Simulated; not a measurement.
# Electron bands of CsI

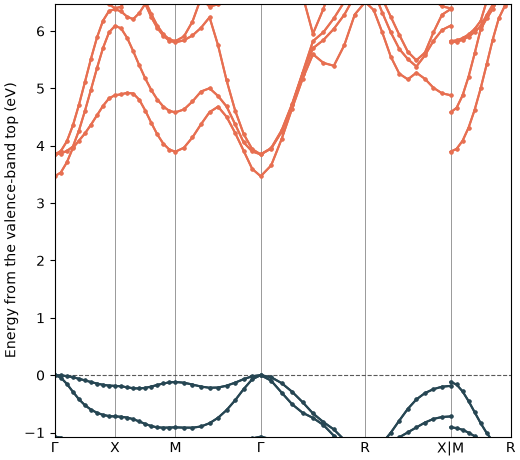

CsI in the cubic space group Pm3̄m, a = 4.567 Å. The plot shows bands taken from a PBEsol calculation with spin–orbit coupling by the program (a plane-wave cutoff of 420 eV and 5 × 5 × 5 k-points). Dots are the computed points. Zero is the top of the valence band.

Both band edges lie at Γ on this path. The smallest gap on the path, 3.47 eV, is a vertical one to within 0.01 eV. Gaps from PBEsol tend to fall short of measured ones, often by a third or more.

The run (SCF, optical response and bands, PBEsol, spin-orbit, CsI, 2 atoms, k-mesh 5×5×5, cutoff 420 eV, dense mesh 8×8×8) took 72 s on 4 threads of Arm Neoverse V2, shared host.
